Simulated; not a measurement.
## Run report: Si$_{2}$NH$_{3}$BrF, single-point calculation

System: Si$_{2}$NH$_{3}$BrF, multiplicity 7.
Method: UKS PBE-d3bj/cc-pVTZ-DK.

Some settings of this run were made unusual or wrong on purpose. The geometry was changed on purpose from one at this level: PBE0-D4/def2-TZVP. Figures and captions count atoms from 1; the log counts them from 0 in places.

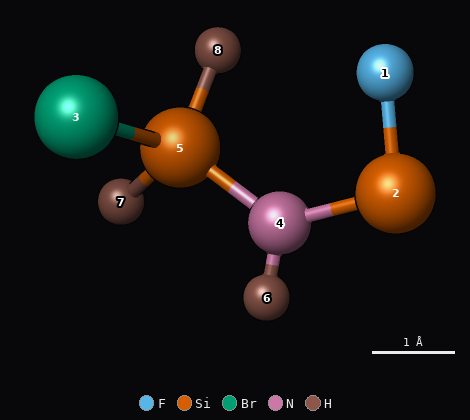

**Figure 1.** The input geometry (ball-and-stick view, seen at a tilt; atoms are numbered from 1 in the order of the input).

## Input file
```yaml
crystal:
  periodic: [false, false, false]
  atoms:
    - {symbol: F, position_ang: [-0.579023, -1.860116, 1.024461]}
    - {symbol: Si, position_ang: [-0.776800, -0.600196, 1.791797]}
    - {symbol: Br, position_ang: [2.247229, -0.026790, -0.851844]}
    - {symbol: N, position_ang: [-0.313486, 0.436346, 0.684247]}
    - {symbol: Si, position_ang: [0.217123, 0.222137, -0.804330]}
    - {symbol: H, position_ang: [-0.313154, 1.322480, 0.975042]}
    - {symbol: H, position_ang: [-0.053540, 1.342371, -1.529203]}
    - {symbol: H, position_ang: [-0.343525, -0.888855, -1.341506]}
basis:
  gaussian: {orbitals: cc-pVTZ-DK, fitting: {mean_field: cc-pVTZ-jkfit}}
magnetization: {spin_polarized: true, initial_magnetization: 6}
hamiltonian: {xc: {name: PBE}, dispersion: d3bj}
output: {forces: true}
```

Launch command:
```bash
dft run in.yaml --threads 4 --pin off --events-out ev --progress --plain --max-ram 10444MiB
```

## The program's output
```
Functional definition: PBE
  name "PBE"
  cite "Perdew, Burke & Ernzerhof, Phys. Rev. Lett. 77, 3865 (1996) doi:10.1103/PhysRevLett.77.3865"
  parent pbe
  parameter kappa = 0.804
  parameter beta = 0.06672455060314922
  exchange = pbe_x(kappa = kappa, mu = beta*pi^2/3)
  correlation = pbe_c(beta = beta)
697 factors; integrals over basis functions are off by at most 8.4e-1 eV
mean field evaluation 1: about -90904.6026 eV, gradient 7.4e1 eV
mean field evaluation 2: about -90594.3471 eV, gradient 2.2e2 eV
mean field evaluation 4: about -90882.7198 eV, gradient 6.9e1 eV
mean field evaluation 8: about -90931.6404 eV, gradient 7.0e0 eV
mean field evaluation 16: about -90932.0461 eV, gradient 3.5e-2 eV
mean field evaluation 32: about -90932.0461 eV, gradient 2.8e-5 eV
mean field evaluation 64: about -90931.9861 eV, gradient 1.0e0 eV
mean field evaluation 96: about -90930.9251 eV, gradient 1.8e0 eV
mean field -90932.04612193 eV, -3341.6910590264 hartree, gradient 4.9e-6 eV, S^2 12.003974; 10 other end points of the search recorded, 0 dependent functions left out
the calculation of the forces begins
reference -90932.04616492 eV, -3341.6910606063 hartree; 44, 38 occupied and 169, 175 virtual orbitals, 697 factors
Total energy: -90932.30213072 eV, -3341.7004671760 hartree
Relativity: scalar
Atom 0 at    -0.579023    -1.860116     1.024461 Å, force     1.026052    -6.452505    -3.620707 eV/Å
Atom 1 at    -0.776800    -0.600196     1.791797 Å, force    -3.984994    -0.135473    10.615037 eV/Å
Atom 2 at     2.247229    -0.026790    -0.851844 Å, force     7.624319    -0.921875     0.379200 eV/Å
Atom 3 at    -0.313486     0.436346     0.684247 Å, force     0.739963     1.753131    -0.192604 eV/Å
Atom 4 at     0.217123     0.222137    -0.804330 Å, force    -2.812160     0.341256    -5.109024 eV/Å
Atom 5 at    -0.313154     1.322480     0.975042 Å, force    -0.019867     5.508388     1.734272 eV/Å
Atom 6 at    -0.053540     1.342371    -1.529203 Å, force    -0.810335     2.858597    -2.238716 eV/Å
Atom 7 at    -0.343525    -0.888855    -1.341506 Å, force    -1.762978    -2.951519    -1.567458 eV/Å
Dipole moment:     0.460588     0.088029    -0.239266 e Å
```

## Outcome

| quantity | value |
| --- | --- |
| outcome | converged |
| total energy | −90932.3021 eV |
| mean-field energy | −90932.0462 eV |
| dispersion energy | −0.2560 eV |
| ⟨S²⟩ | 12.004 |
| SCF solution under orbital rotations | stable |
| largest force (length of the vector) | 11.339 eV/Å |
| dipole moment | 2.53 D |
| hardware | 4 threads of Arm Neoverse V2, 23 GiB of memory available, shared host |
| wall time | 14 s (CPU time 52 s) |
| peak memory | 0.53 GiB |

## Diagnosis

A setting was made wrong on purpose: spin. The run converged all the same; its numbers are those of the faulty input and shouldn't be used.
